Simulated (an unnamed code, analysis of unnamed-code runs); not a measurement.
**Preparing SrMgF4 (Cmc2_1) as a host crystal**

Aim: the runs on the perfect crystal SrMgF4 (Cmc2_1) that a defect calculation needs first.

Program: the unnamed code. Level of theory: plane-wave PAW DFT, PBEsol; single point of the host's primitive cell on a dense mesh, in the first sound run; inputs show where later runs differ. Results are calculated unless marked as measured.

### Step 1. The structure

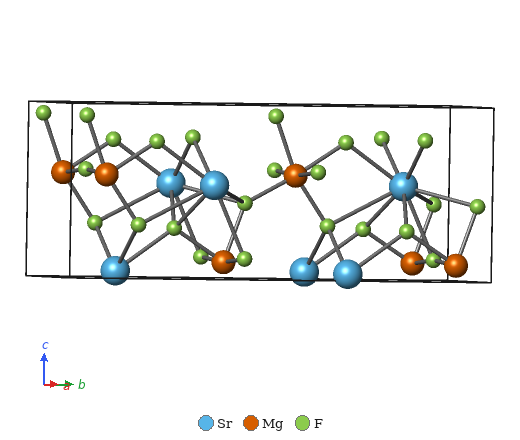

The starting structure, seen slightly off an axis (strontium blue, magnesium orange, fluorine green). This picture shows the conventional cell, with its axes. Some periodic images of atoms are drawn too.

### Step 2. Primitive cell on a dense mesh

A dense mesh gives the host's converged energy, against which the supercell's sampling is tested.

dense/input.yaml reads:

```yaml
crystal:
  lattice:
    - [1.9647705291, -7.240989046, 0.0]
    - [1.9647705291, 7.240989046, 0.0]
    - [0.0, 0.0, 5.6054436945]
  atoms:
    - { symbol: Sr, position: [0.3402192007, 0.6597807993, 0.0392822585] }
    - { symbol: Sr, position: [0.6597807993, 0.3402192007, 0.5392822585] }
    - { symbol: Mg, position: [0.9160135765, 0.0839864235, 0.5949253088] }
    - { symbol: Mg, position: [0.0839864235, 0.9160135765, 0.0949253088] }
    - { symbol: F, position: [0.838616425, 0.161383575, 0.308168208] }
    - { symbol: F, position: [0.161383575, 0.838616425, 0.808168208] }
    - { symbol: F, position: [0.0352468998, 0.9647531002, 0.4336431192] }
    - { symbol: F, position: [0.9647531002, 0.0352468998, 0.9336431192] }
    - { symbol: F, position: [0.797865472, 0.202134528, 0.7872277822] }
    - { symbol: F, position: [0.202134528, 0.797865472, 0.2872277822] }
    - { symbol: F, position: [0.4141717477, 0.5858282523, 0.6197343232] }
    - { symbol: F, position: [0.5858282523, 0.4141717477, 0.1197343232] }
basis:
  ecutwfc: 420
  xc_grid: 2
hamiltonian:
  xc: pbesol
kpoints:
  mp_grid: { grid: [7, 7, 5] }
scf:
  occupations: { method: fermi_dirac, width: 0.01 }
  max_iter: 80
```

Run with:

```bash
$ dft run input.yaml --threads 4 --pin off --max-ram 7536MiB --backend cpu --events-out ev --progress --plain --runs-dir out
```

Numbers of over 12 decimals in the logs are rounded to 6 here.

The program printed:

```text
Engine: dft, x86_64-unknown-linux-gnu
Pseudopotentials: kind: paw
Pseudopotential: Sr, paw, valence charge 10, recommended cutoff 420 eV (normal), Sr.paw
Pseudopotential: Mg, paw, valence charge 10, recommended cutoff 420 eV (normal), Mg.paw
Pseudopotential: F, paw, valence charge 7, recommended cutoff 420 eV (normal), F.paw
Functional definition: PBEsol
  exchange = pbesol_x
  correlation = pbesol_c
Crystal: 12 atoms, lattice volume = 159.496 Å³
Basis set: ecut = 420 eV, 3149 PW (Γ), exchange–correlation on 108×108×80 points (8 copies of the dense FFT grid, shifted against one another)
Bands: 60, of which v1, the nominal top of the filled ones, is band 48 counted from 1 (47 counted from 0)
Symmetry: 4 space group operations
Space group: Cmc21 (ITA 36), of the structure as read, at distance tolerance 5.4e-5 Å
k-points: 48 of 245 (time reversal used)
Non-local potential: Sr, projectors of the file, l = 0: 3, l = 1: 2, l = 2: 2
Non-local potential: Mg, projectors of the file, l = 0: 3, l = 1: 2, l = 2: 1
Non-local potential: F, projectors of the file, l = 0: 2, l = 1: 2, l = 2: 1
PAW form: soft (Blöchl's): semilocal exchange-correlation on the pseudo side does not see the compensation charge
PAW frozen core: Sr, regenerated for the run's functional, and the local potential with it (the file was generated under x = pbe(κ = 0.804, μ = 0.219515), c = pbe(β = 0.066725))
PAW frozen core: Mg, regenerated for the run's functional, and the local potential with it (the file was generated under x = pbe(κ = 0.804, μ = 0.219515), c = pbe(β = 0.066725))
PAW frozen core: F, regenerated for the run's functional, and the local potential with it (the file was generated under x = pbe(κ = 0.804, μ = 0.219515), c = pbe(β = 0.066725))
PAW one-centre angular grid: Sr, 110 points (default); XC on 64 Gauss nodes
PAW one-centre angular grid: Mg, 110 points (default); XC on 64 Gauss nodes
PAW one-centre angular grid: F, 110 points (default); XC on 64 Gauss nodes
Initial density: superposition of atomic densities (neutral atoms: chi_scale 0, normalization atom), corrected by the library's trained network
Initial wavefunctions: pseudopotential atomic-orbital guess
Functional: x = pbesol(κ = 0.804, μ = 0.123457), c = pbesol(β = 0.046)
SCF iter   1: F=—  HF=-17234.398059 eV  |F-HF|=—  |Δ(HF+E_count)|=         —  Δρ=1.32e-2  dr2=1.64e-1  ethr=1.77e-3  ⟨swp⟩=8.1  Hψ=13884  notcnv=0  defer=31
preconditioner: auto → Resta (q_TF=auto, 2.507 Å⁻¹)  ε∞=3.2  [insulator: Δε(μ)=6.636 eV  Ē_g=17.105 eV  σ=0.010 eV  W_gap=1.00  n_scr=44 (ndim 8)  ℏωp=25.6 eV  f_vac=0.106  D(μ)=0.00/eV (n_scr^D=0)  ε∞_Penn≈3.2]
SCF iter   2: F=—  HF=-17234.350434 eV  |F-HF|=—  |Δ(HF+E_count)|=   4.76e-2  Δρ=1.71e-3  dr2=2.38e-3  ethr=1.71e-4  ⟨swp⟩=2.3  Hψ=5257  notcnv=0  defer=277
SCF iter   3: F=—  HF=-17234.350510 eV  |F-HF|=—  |Δ(HF+E_count)|=   7.61e-5  Δρ=8.51e-4  dr2=8.58e-4  ethr=2.48e-6  ⟨swp⟩=2.4  Hψ=4936  notcnv=0  defer=133
automatic band count: iteration 3 solves 57 bands in place of 60: the levels show a gap, and the empty bands left out lie too high to hold charge; the band table lists the bands solved (type scf.n_extra_bands for more)
SCF iter   4: F=—  HF=-17234.350681 eV  |F-HF|=—  |Δ(HF+E_count)|=   1.71e-4  Δρ=3.82e-4  dr2=1.16e-4  ethr=8.93e-7  ⟨swp⟩=2.1  Hψ=4111  notcnv=0  defer=133
SCF iter   5: F=—  HF=-17234.350594 eV  |F-HF|=—  |Δ(HF+E_count)|=   8.69e-5  Δρ=8.83e-5  dr2=7.94e-6  ethr=1.21e-7  ⟨swp⟩=2.0  Hψ=4427  notcnv=0  defer=133
SCF iter   6: F=—  HF=-17234.350597 eV  |F-HF|=—  |Δ(HF+E_count)|=   3.32e-6  Δρ=2.73e-5  dr2=9.69e-7  ethr=8.27e-9  ⟨swp⟩=2.0  Hψ=4389  notcnv=0  defer=133
SCF iter   7: F=-17234.350598 eV  HF=-17234.350598 eV  |F-HF|=6.44e-8  |Δ(HF+E_count)|=   5.21e-7  Δρ=1.04e-5  dr2=1.25e-7  ethr=1.66e-10  ⟨swp⟩=3.0  Hψ=7152  notcnv=0
SCF 1 converged in 7 iterations: F = -17234.350598 eV  dr2 = 1.25e-7
  greatest PAW one-centre occupation: 1.000 electrons in one spin orbital (limit 2), on the Mg atom at site 3 (counted from 0), in its partial waves of l = 0
SCF converged after 7 iterations
Free energy (F): -17234.350598 eV
Harris-Foulkes:  -17234.350598 eV  (|F-HF|=6.44e-8)
Internal energy: -17234.350598 eV  (E = F + TS)
E sigma→0 (E₀):  -17234.350598 eV
Fermi energy:    6.386637 eV
--- Per-component energies (eV) ---
  E_band       = -1079.916537
  E_kinetic    = 2303.438681
  E_local      = -9210.951049  (includes V_loc(G=0)·N_el)
  E_nonlocal   = 1188.766523
  E_hartree    = 3259.552446
  E_xc         = -1036.182858
  E_vxc        = -1217.228848  (∫ρ·V_xc dr)
  E_paw        = -7401.094200  (= ΣΔE_a)
  E_vpaw       = -663.043241  (= ΣTr[D̂ρ^β])
  E_aug_tail   = 0.016267  (compensation charges beyond the density's cutoff)
  E_ewald      = -6338.622368
  E_core_change = 0.725960  (= ΣΔE_core)
  E_smearing   = -0.000000  (= −TS)
  E_closure    = -0.000000  (closes the sum)
  Σ components = -17234.350598   (vs F -17234.350598, Δ=0.00e0)
```

The job ended after 15 s (4 threads of Intel Xeon Platinum 8259CL at 2.50GHz (Skylake/Cascade Lake), shared host; peak memory 0.81 GiB).

In the SCF lines HF is the Harris–Foulkes energy and dr2 the Hartree energy of the density residual, in eV; the loop may stop once dr2 is under the threshold and the program's other checks hold. Hψ counts applications of the Hamiltonian.

### Step 3. Self-consistent run

This step: plane-wave PAW DFT, PBEsol; single point of the defect-free supercell, a test of its k-points (unnamed code).

System of this step: SrMgF4 (Cmc2_1). It takes space group Cmc2_1 (No. 36, orthorhombic). The conventional cell has a = 3.930 Å, b = 14.482 Å, c = 5.605 Å, α = 90.00°, β = 90.00°, γ = 90.00°. Sr has 9 F at 2.44 to 2.90 Å nearest. Nearest to Mg lie 6 F at 1.95 to 2.03 Å. Nearest to F lie 1 Mg at 1.96 Å and 3 Sr at 2.48 to 2.90 Å. Nearest to F lie 2 Mg at 1.95 to 2.03 Å and 2 Sr at 2.73 Å. Nearest to F lie 1 Mg at 2.02 Å and 3 Sr at 2.44 to 2.50 Å. Nearest to F lie 2 Mg at 1.97 Å and 1 Sr at 2.58 Å. Farther neighbours and most contacts between anions are not listed.

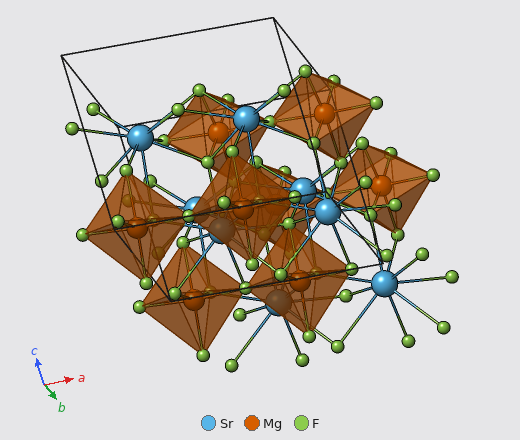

The cell of this step (strontium blue, magnesium orange, fluorine green). 1×2×1 cells are drawn. Some periodic images of atoms are drawn too.

pristine.sampling/input.yaml reads:

```yaml
crystal:
  lattice:
    - [7.8590821163, 0.0, 0.0]
    - [0.0, 0.0, -5.6054436945]
    - [-1.9647705291, 7.240989046, 0.0]
  atoms:
    - { symbol: Sr, position: [0.3298903996, 0.9607177415, 0.3195615986] }
    - { symbol: Sr, position: [0.1701096004, 0.4607177415, 0.6804384014] }
    - { symbol: Mg, position: [0.0419932118, 0.4050746912, 0.1679728471] }
    - { symbol: Mg, position: [0.4580067882, 0.9050746912, 0.8320271529] }
    - { symbol: F, position: [0.0806917875, 0.691831792, 0.32276715] }
    - { symbol: F, position: [0.4193082125, 0.191831792, 0.67723285] }
    - { symbol: F, position: [0.4823765501, 0.5663568808, 0.9295062003] }
    - { symbol: F, position: [0.0176234499, 0.0663568808, 0.0704937997] }
    - { symbol: F, position: [0.101067264, 0.2127722178, 0.4042690559] }
    - { symbol: F, position: [0.398932736, 0.7127722178, 0.5957309441] }
    - { symbol: F, position: [0.2929141262, 0.3802656768, 0.1716565046] }
    - { symbol: F, position: [0.2070858738, 0.8802656768, 0.8283434954] }
    - { symbol: Sr, position: [0.8298903996, 0.9607177415, 0.3195615986] }
    - { symbol: Sr, position: [0.6701096004, 0.4607177415, 0.6804384014] }
    - { symbol: Mg, position: [0.5419932118, 0.4050746912, 0.1679728471] }
    - { symbol: Mg, position: [0.9580067882, 0.9050746912, 0.8320271529] }
    - { symbol: F, position: [0.5806917875, 0.691831792, 0.32276715] }
    - { symbol: F, position: [0.9193082125, 0.191831792, 0.67723285] }
    - { symbol: F, position: [0.9823765501, 0.5663568808, 0.9295062003] }
    - { symbol: F, position: [0.5176234499, 0.0663568808, 0.0704937997] }
    - { symbol: F, position: [0.601067264, 0.2127722178, 0.4042690559] }
    - { symbol: F, position: [0.898932736, 0.7127722178, 0.5957309441] }
    - { symbol: F, position: [0.7929141262, 0.3802656768, 0.1716565046] }
    - { symbol: F, position: [0.7070858738, 0.8802656768, 0.8283434954] }
basis:
  ecutwfc: 420
  xc_grid: 2
hamiltonian:
  xc: pbesol
kpoints:
  mp_grid: { grid: [1, 1, 1] }
scf:
  occupations: { method: fermi_dirac, width: 0.01 }
  max_iter: 80
```

The program printed:

```text
[...]
Crystal: 24 atoms, lattice volume = 318.992 Å³
Basis set: ecut = 420 eV, 6245 PW (Γ), exchange–correlation on 108×80×108 points (8 copies of the dense FFT grid, shifted against one another)
Bands: 120, of which v1, the nominal top of the filled ones, is band 96 counted from 1 (95 counted from 0)
Symmetry: 4 space group operations
[...]
k-points: 1
[...]
SCF iter   1: F=—  HF=-34468.276081 eV  |F-HF|=—  |Δ(HF+E_count)|=         —  Δρ=1.25e-2  dr2=2.88e-1  ethr=1.77e-3  ⟨swp⟩=8.0  Hψ=593  notcnv=0  defer=2
[...]
SCF iter   7: F=-34468.196971 eV  HF=-34468.196971 eV  |F-HF|=6.87e-8  |Δ(HF+E_count)|=   1.10e-6  Δρ=7.78e-6  dr2=1.17e-7  ethr=1.66e-10  ⟨swp⟩=3.0  Hψ=290  notcnv=0
SCF 1 converged in 7 iterations: F = -34468.196971 eV  dr2 = 1.17e-7
[...]
SCF converged after 7 iterations
Free energy (F): -34468.196971 eV
[...]
Internal energy: -34468.196971 eV  (E = F + TS)
E sigma→0 (E₀):  -34468.196971 eV
Fermi energy:    6.392964 eV
[...]
```

Wall time 1 s (4 threads); peak memory 0.55 GiB; 3 s of CPU time.

This step gave:

* energy over dense mesh: 0.02101 eV/atom

### Step 4. Defect free supercell relaxed from its symmetric sites

This cell, the one that will hold the defects, is built from the relaxed host. Its coarser k-points can move the atoms a little, so it is relaxed from the symmetric sites, as the reference for the test of stability.

This step: plane-wave PAW DFT, PBEsol; relaxation of the defect-free supercell from its symmetric sites (unnamed code).

pristine.symmetric/input.yaml, as its differences from pristine.sampling/input.yaml of step 3:

```diff
@@ -40 +40,12 @@
   max_iter: 80
+output:
+  forces: true
+relax:
+  f_tol: 0.01
+  max_steps: 60
+  escape_saddle: false
+checkpoint:
+  write: "../pristine.symmetric.run"
+  compress: false
+  write_wavefunctions: false
+  write_every: 100000
```

The program printed:

```text
[... repeated set-up lines and file paths are left out, and long positions are rounded to six places ...]
[...]
Crystal: 24 atoms, lattice volume = 318.992 Å³
Basis set: ecut = 420 eV, 6245 PW (Γ), exchange–correlation on 108×80×108 points (8 copies of the dense FFT grid, shifted against one another)
Bands: 120, of which v1, the nominal top of the filled ones, is band 96 counted from 1 (95 counted from 0)
Symmetry: 4 space group operations
[...]
k-points: 1
[...]
SCF iter   1: F=—  HF=-34468.276081 eV  |F-HF|=—  |Δ(HF+E_count)|=         —  Δρ=1.25e-2  dr2=2.88e-1  ethr=1.77e-3  ⟨swp⟩=8.0  Hψ=593  notcnv=0  defer=2
[...]
SCF iter   6: F=-34468.196971 eV  HF=-34468.196970 eV  |F-HF|=8.43e-7  |Δ(HF+E_count)|=   3.44e-6  Δρ=2.23e-5  dr2=1.08e-6  ethr=1.30e-9  ⟨swp⟩=5.0  Hψ=451  notcnv=0
SCF 1 converged in 6 iterations: F = -34468.196971 eV  dr2 = 1.08e-6
[...]
relax step   1: F+E_penalty+E_count = -34468.19697096 eV  Δ(F+E_penalty+E_count) = +0.000e0 eV  max|allowed force component| = 1.427e-1 eV/Å  Δτ_max = 0.0000 Å  (6 SCF iters, dr2 threshold 2.50e-6 eV, accepted)
[... the SCF cycles and remarks between the steps are left out from here to the last step ...]
relax step   2: F+E_penalty+E_count = -34468.22727238 eV  Δ(F+E_penalty+E_count) = -3.030e-2 eV  max|allowed force component| = 1.164e-1 eV/Å  Δτ_max = 0.0477 Å  (7 SCF iters, dr2 threshold 1.27e-6 eV, accepted)
relax step   3: F+E_penalty+E_count = -34468.24003224 eV  Δ(F+E_penalty+E_count) = -1.276e-2 eV  max|allowed force component| = 5.963e-2 eV/Å  Δτ_max = 0.0134 Å  (6 SCF iters, dr2 threshold 8.46e-7 eV, accepted)
relax step   4: F+E_penalty+E_count = -34468.24458784 eV  Δ(F+E_penalty+E_count) = -4.556e-3 eV  max|allowed force component| = 2.416e-2 eV/Å  Δτ_max = 0.0153 Å  (6 SCF iters, dr2 threshold 9.34e-7 eV, accepted)
relax step   5: F+E_penalty+E_count = -34468.24512291 eV  Δ(F+E_penalty+E_count) = -5.351e-4 eV  max|allowed force component| = 1.592e-2 eV/Å  Δτ_max = 0.0050 Å  (6 SCF iters, accepted)
SCF iter   1: F=—  HF=-34468.245462 eV  |F-HF|=—  |Δ(HF+E_count)|=         —  Δρ=4.47e-4  dr2=5.26e-4  ethr=2.30e-6  ⟨swp⟩=4.0  Hψ=227  notcnv=0  defer=18
[...]
SCF iter   6: F=-34468.245200 eV  HF=-34468.245200 eV  |F-HF|=1.59e-9  |Δ(HF+E_count)|=   2.05e-8  Δρ=2.41e-6  dr2=1.51e-8  ethr=5.21e-11  ⟨swp⟩=4.0  Hψ=393  notcnv=0
SCF 6 converged in 6 iterations: F = -34468.245200 eV  dr2 = 1.51e-8
relax step   6: F+E_penalty+E_count = -34468.24520036 eV  Δ(F+E_penalty+E_count) = -7.746e-5 eV  max|allowed force component| = 6.678e-3 eV/Å  Δτ_max = 0.0045 Å  (6 SCF iters, accepted)
SCF converged after 6 iterations
Free energy (F): -34468.245200 eV
[...]
Internal energy: -34468.245200 eV  (E = F + TS)
E sigma→0 (E₀):  -34468.245200 eV
Fermi energy:    6.407431 eV
[...]
--- Forces (eV/Å), atoms counted from 1 ---
  atom   1  Sr    -0.00081838     0.00281608     0.00011082
  atom   2  Sr     0.00081838    -0.00281608     0.00011082
  atom   3  Mg     0.00042682    -0.00017198    -0.00135129
  atom   4  Mg    -0.00042682     0.00017198    -0.00135129
  atom   5  F      0.00051189     0.00136428     0.00668041
  atom   6  F     -0.00051189    -0.00136428     0.00668041
  atom   7  F      0.00055472     0.00357198     0.00021468
  atom   8  F     -0.00055472    -0.00357198     0.00021468
  atom   9  F      0.00186151     0.00618331    -0.00306631
  atom  10  F     -0.00186151    -0.00618331    -0.00306631
  atom  11  F     -0.00124503    -0.00146726    -0.00257155
  atom  12  F      0.00124503     0.00146726    -0.00257155
  atom  13  Sr    -0.00081838     0.00281608     0.00011082
  atom  14  Sr     0.00081838    -0.00281608     0.00011082
  atom  15  Mg     0.00042682    -0.00017198    -0.00135129
  atom  16  Mg    -0.00042682     0.00017198    -0.00135129
  atom  17  F      0.00051189     0.00136428     0.00668041
  atom  18  F     -0.00051189    -0.00136428     0.00668041
  atom  19  F      0.00055472     0.00357198     0.00021468
  atom  20  F     -0.00055472    -0.00357198     0.00021468
  atom  21  F      0.00186151     0.00618331    -0.00306631
  atom  22  F     -0.00186151    -0.00618331    -0.00306631
  atom  23  F     -0.00124503    -0.00146726    -0.00257155
  atom  24  F      0.00124503     0.00146726    -0.00257155
  max |Σ_I F_I| component: 6.70e-5 eV/Å
--- Relaxed structure (6 steps of the walk, 6 accepted, 0 SCFs on fresh bases) ---
  F+E_penalty+E_count = -34468.24520036 eV   max|allowed force component| = 6.678e-3 eV/Å
  atoms:
    - { symbol: Sr, position: [0.329625, 0.963025, 0.318945] }
    - { symbol: Sr, position: [0.170375, 0.463025, 0.681055] }
    - { symbol: Mg, position: [0.041056, 0.404075, 0.164259] }
    - { symbol: Mg, position: [0.458944, 0.904075, 0.835741] }
    - { symbol: F, position: [0.078328, 0.692347, 0.313654] }
    - { symbol: F, position: [0.421672, 0.192347, 0.686346] }
    - { symbol: F, position: [0.481248, 0.562791, 0.923828] }
    - { symbol: F, position: [0.018752, 0.062791, 0.076172] }
    - { symbol: F, position: [0.102257, 0.218469, 0.407333] }
    - { symbol: F, position: [0.397743, 0.718469, 0.592667] }
    - { symbol: F, position: [0.290631, 0.376312, 0.162708] }
    - { symbol: F, position: [0.209369, 0.876312, 0.837292] }
    - { symbol: Sr, position: [0.829625, 0.963025, 0.318945] }
    - { symbol: Sr, position: [0.670375, 0.463025, 0.681055] }
    - { symbol: Mg, position: [0.541056, 0.404075, 0.164259] }
    - { symbol: Mg, position: [0.958944, 0.904075, 0.835741] }
    - { symbol: F, position: [0.578328, 0.692347, 0.313654] }
    - { symbol: F, position: [0.921672, 0.192347, 0.686346] }
    - { symbol: F, position: [0.981248, 0.562791, 0.923828] }
    - { symbol: F, position: [0.518752, 0.062791, 0.076172] }
    - { symbol: F, position: [0.602257, 0.218469, 0.407333] }
    - { symbol: F, position: [0.897743, 0.718469, 0.592667] }
    - { symbol: F, position: [0.790631, 0.376312, 0.162708] }
    - { symbol: F, position: [0.709369, 0.876312, 0.837292] }
```

Elapsed: 5.4 s, on 4 threads; peak memory 0.58 GiB.

Step by step:

```csv
step,energy less that of the first step (eV),largest force component (eV/Å)
1,0.0000,0.1427
2,-0.0303,0.1164
3,-0.0431,0.0596
4,-0.0476,0.0242
5,-0.0482,0.0159
6,-0.0482,0.0067
```

Forces are held to the 4 operations that the run works with; a distortion that breaks them can't arise in this run.

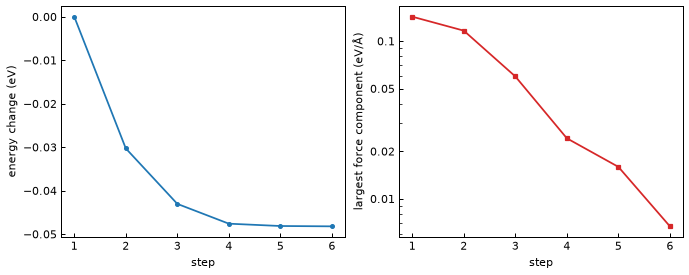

Energy and largest force along the relaxation.

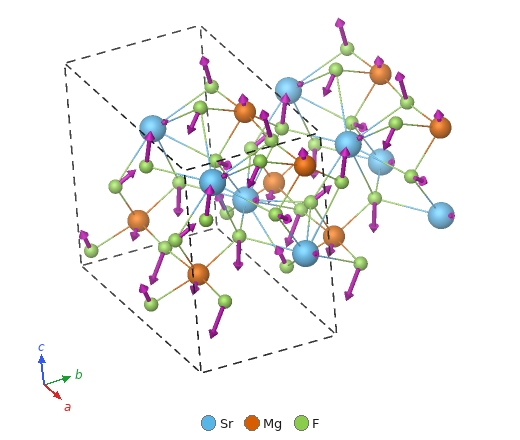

Displacements in the relaxation, exaggerated; the longest in the cell stands for 0.07 Å. 1×2×1 cells are drawn.

The atoms that moved most (Å):

```csv
atom,dx,dy,dz,length
F11,0.000,-0.065,0.022,0.068
F23,0.000,-0.065,0.022,0.068
F24,0.000,0.065,0.022,0.068
F12,0.000,0.065,0.022,0.068
F5,-0.001,-0.066,-0.003,0.066
F17,-0.001,-0.066,-0.003,0.066
F18,0.001,0.066,-0.003,0.066
F6,0.001,0.066,-0.003,0.066
```

Final coordinates:

```xyz
24
Lattice="7.8591 0.0000 0.0000 0.0000 0.0000 -5.6054 -1.9648 7.2410 0.0000" Properties=species:S:1:pos:R:3 pbc="T T T"
Sr    1.9639    2.3095   -5.3982
Sr    0.0009    4.9315   -2.5955
Mg   -0.0001    1.1894   -2.2650
Mg    1.9648    6.0516   -5.0677
F    -0.0007    2.2712   -3.8809
F     1.9654    4.9698   -1.0782
F     1.9671    6.6894   -3.1547
F    -0.0023    0.5516   -0.3520
F     0.0033    2.9495   -1.2246
F     1.9614    4.2915   -4.0273
F     1.9644    1.1782   -2.1094
F     0.0004    6.0628   -4.9121
Sr    5.8934    2.3095   -5.3982
Sr    3.9304    4.9315   -2.5955
Mg    3.9295    1.1894   -2.2650
Mg    5.8944    6.0516   -5.0677
F     3.9289    2.2712   -3.8809
F     5.8950    4.9698   -1.0782
F     5.8966    6.6894   -3.1547
F     3.9273    0.5516   -0.3520
F     3.9329    2.9495   -1.2246
F     5.8910    4.2915   -4.0273
F     5.8939    1.1782   -2.1094
F     3.9299    6.0628   -4.9121
```

The relaxation ends 2.0 meV an atom lower, with a largest force component of 0.0067 eV/Å.

(Part 1 of 2 ends here.)

[Logs are printed without paths, hosts, clocks, repeated set-up lines and the standing remarks that a program may print on its own settings, such as how far it seeks lower states.]

[Hosts, paths, dates, database ids (printed as entryN), source tags and the programs' standing remarks are cut or masked in the printed files.]

[Runs of the host that timed out are not shown.]

[For some hosts the program warned that the k-mesh of the response run may be too coarse for force constants and the static dielectric constant; such warnings are not always shown.]
